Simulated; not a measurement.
# CdH₇NOSi₂: a spread of methods and bases, part 2 of 2

Gaussian basis; the settings change from run to run. The steps go on from the part before.

### Step 9. PBEsol/def2-mTZVP

This run has multiplicity 3, D4 dispersion.

in.yaml

```yaml
crystal:
  periodic: [false, false, false]
  atoms:
    - {symbol: O, position_ang: [0.091663, 3.627788, 0.978160]}
    - {symbol: Cd, position_ang: [0.027040, 1.744651, 0.448788]}
    - {symbol: N, position_ang: [0.050276, -0.215904, 0.002822]}
    - {symbol: Si, position_ang: [-1.087571, -1.237525, 0.790205]}
    - {symbol: Si, position_ang: [1.185709, -0.765513, -1.166408]}
    - {symbol: H, position_ang: [-0.482173, 4.182934, 0.445356]}
    - {symbol: H, position_ang: [-2.038822, -1.870969, -0.167939]}
    - {symbol: H, position_ang: [-0.423758, -2.337039, 1.546972]}
    - {symbol: H, position_ang: [-1.881504, -0.420017, 1.753201]}
    - {symbol: H, position_ang: [2.091531, -1.814751, -0.617901]}
    - {symbol: H, position_ang: [0.523820, -1.338904, -2.373594]}
    - {symbol: H, position_ang: [2.020790, 0.390251, -1.605563]}
basis:
  gaussian: {orbitals: def2-mTZVP}
magnetization: {spin_polarized: true, initial_magnetization: 2}
hamiltonian: {xc: {name: PBEsol}, dispersion: d4}
output: {forces: true}
```

Started as:

```console
dft run in.yaml --threads 4 --pin off --events-out ev --progress --plain --max-ram 11315MiB
```

What it wrote:

```text
Functional definition: PBEsol
  name "PBEsol"
  cite "Perdew et al., Phys. Rev. Lett. 100, 136406 (2008) doi:10.1103/PhysRevLett.100.136406"
  cite "Perdew, Burke & Ernzerhof, Phys. Rev. Lett. 77, 3865 (1996) doi:10.1103/PhysRevLett.77.3865"
  parent pbesol
  exchange = pbesol_x
  correlation = pbesol_c
1395 factors; their error is unknown
mean field evaluation 1: about -23880.6723 eV, gradient 8.3e1 eV
mean field evaluation 2: about -23711.7836 eV, gradient 1.8e2 eV
mean field evaluation 4: about -23873.2533 eV, gradient 8.2e1 eV
mean field evaluation 8: about -23903.8432 eV, gradient 2.7e1 eV
mean field evaluation 16: about -23909.5874 eV, gradient 1.5e-1 eV
mean field evaluation 32: about -23907.8552 eV, gradient 5.6e0 eV
mean field evaluation 64: about -23906.7679 eV, gradient 4.4e0 eV
mean field -23909.68891414 eV, -878.6648610255 hartree, gradient 1.6e-5 eV, S^2 2.003377; 6 other end points of the search recorded, 0 dependent functions left out
the calculation of the forces begins
reference -23909.68897643 eV, -878.6648633144 hartree; 36, 34 occupied and 105, 107 virtual orbitals, 1395 factors
Total energy: -23909.80262364 eV, -878.6690397725 hartree
Atom 0 at     0.091663     3.627788     0.978160 Å, force     0.580783     1.526276     1.530128 eV/Å
Atom 1 at     0.027040     1.744651     0.448788 Å, force    -0.091772     0.489975    -0.104258 eV/Å
Atom 2 at     0.050276    -0.215904     0.002822 Å, force     0.048860    -1.713892    -0.336171 eV/Å
Atom 3 at    -1.087571    -1.237525     0.790205 Å, force    -0.582001    -0.603341     0.575255 eV/Å
Atom 4 at     1.185709    -0.765513    -1.166408 Å, force     0.587138    -0.273175    -0.783270 eV/Å
Atom 5 at    -0.482173     4.182934     0.445356 Å, force    -0.539796     0.811025    -0.818188 eV/Å
Atom 6 at    -2.038822    -1.870969    -0.167939 Å, force    -0.118416    -0.094006    -0.239612 eV/Å
Atom 7 at    -0.423758    -2.337039     1.546972 Å, force     0.157026    -0.209880     0.086996 eV/Å
Atom 8 at    -1.881504    -0.420017     1.753201 Å, force    -0.049329     0.197417     0.081795 eV/Å
Atom 9 at     2.091531    -1.814751    -0.617901 Å, force     0.117784    -0.203363     0.163069 eV/Å
Atom 10 at     0.523820    -1.338904    -2.373594 Å, force    -0.160300    -0.137197    -0.174242 eV/Å
Atom 11 at     2.020790     0.390251    -1.605563 Å, force     0.050023     0.210159     0.018498 eV/Å
Dipole moment:    -0.103741    -0.353175    -0.218164 e Å
```

It took 7 s on 4 threads of Intel Xeon 6975P-C, shared host.

Largest force 2.238 eV/Å, dipole 2.06 D, ⟨S²⟩ 2.003.

### Step 10. PBEsol/def2-SVP

This run has atoms shaken by 0.03 Å.

in.yaml

```yaml
crystal:
  periodic: [false, false, false]
  atoms:
    - {symbol: O, position_ang: [0.111328, 3.602339, 1.024591]}
    - {symbol: Cd, position_ang: [0.047436, 1.789899, 0.480810]}
    - {symbol: N, position_ang: [0.021043, -0.246339, 0.014115]}
    - {symbol: Si, position_ang: [-1.137355, -1.296170, 0.813024]}
    - {symbol: Si, position_ang: [1.147596, -0.774860, -1.140628]}
    - {symbol: H, position_ang: [-0.490227, 4.159272, 0.452392]}
    - {symbol: H, position_ang: [-2.023916, -1.924725, -0.126024]}
    - {symbol: H, position_ang: [-0.375115, -2.354356, 1.525368]}
    - {symbol: H, position_ang: [-1.845809, -0.395708, 1.733945]}
    - {symbol: H, position_ang: [2.103224, -1.836840, -0.612508]}
    - {symbol: H, position_ang: [0.515367, -1.371346, -2.375081]}
    - {symbol: H, position_ang: [2.078165, 0.390572, -1.609080]}
basis:
  gaussian: {orbitals: def2-SVP}
hamiltonian: {xc: {name: PBEsol}}
```

Same command.

What it wrote:

```text
Functional definition: PBEsol
  name "PBEsol"
  cite "Perdew et al., Phys. Rev. Lett. 100, 136406 (2008) doi:10.1103/PhysRevLett.100.136406"
  cite "Perdew, Burke & Ernzerhof, Phys. Rev. Lett. 77, 3865 (1996) doi:10.1103/PhysRevLett.77.3865"
  parent pbesol
  exchange = pbesol_x
  correlation = pbesol_c
1421 factors; their error is unknown
mean field evaluation 1: about -23886.2689 eV, gradient 9.0e1 eV
mean field evaluation 2: about -23752.5010 eV, gradient 2.2e2 eV
mean field evaluation 4: about -23898.7446 eV, gradient 4.5e1 eV
mean field evaluation 8: about -23902.9255 eV, gradient 1.7e-1 eV
mean field evaluation 16: about -23902.8465 eV, gradient 1.0e-4 eV
mean field -23902.84648415 eV, -878.4134063613 hartree, gradient 4.5e-5 eV, S^2 0.000000; 0 other end points of the search recorded, 0 dependent functions left out
reference -23902.84653677 eV, -878.4134082948 hartree; 35, 35 occupied and 95, 95 virtual orbitals, 1421 factors
Total energy: -23902.84653677 eV, -878.4134082948 hartree
```

Run time: 0.7 s. Hardware: 4 threads of Intel Xeon 6975P-C, shared host.

### Step 11. The runs in one table

```tsv
level	charge	multiplicity	geometry	functions	energy (eV)	time
PBE-QIDH/def2-SVPD	-1	2	relaxed, point charge	181	-23940.896	30 s
PBEsol/x2c-TZVPPall	0	1	shaken	323	-171521.137	2.6 s
SVWN5/def2-mTZVP	-1	2	shaken	141	-23875.312	1.2 s
revPBE/def2-mTZVPP	0	1	shaken	170	-23971.416	1 s
wPBEh/def2-mTZVP	0	1	relaxed	141	-23963.861	4.3 s
BHLYP/ANO-RCC-VTZP	0	1	shaken	294	-171657.905	18 s
SPW92/def2-SVP	0	1	shaken, point charge	130	-23863.907	2.6 s
PBEsol/def2-mTZVP	0	3	relaxed	141	-23909.803	7 s
PBEsol/def2-SVP	0	1	shaken	130	-23902.847	0.7 s
```

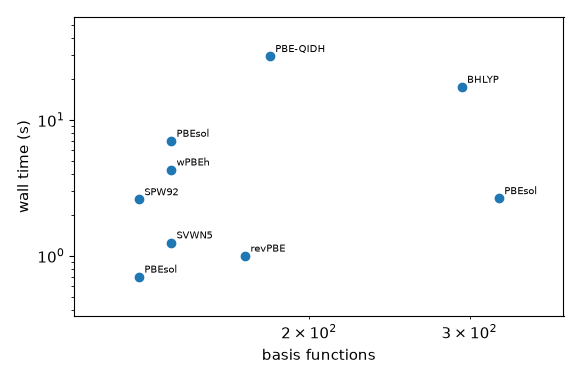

Wall time against the number of basis functions (shared host).

### Step 12. What came out

What follows sums up all 2 parts.

```
quantity                     value
    runs                         9
quickest    PBEsol/def2-SVP, 0.7 s
 slowest  PBE-QIDH/def2-SVPD, 30 s
```

What this shows: The runs differ in state or geometry as well as level, so their energies can't be set against each other. PBE-QIDH/def2-SVPD took 42 times as long as PBEsol/def2-SVP. The jobs differ in tasks and options as well as level.
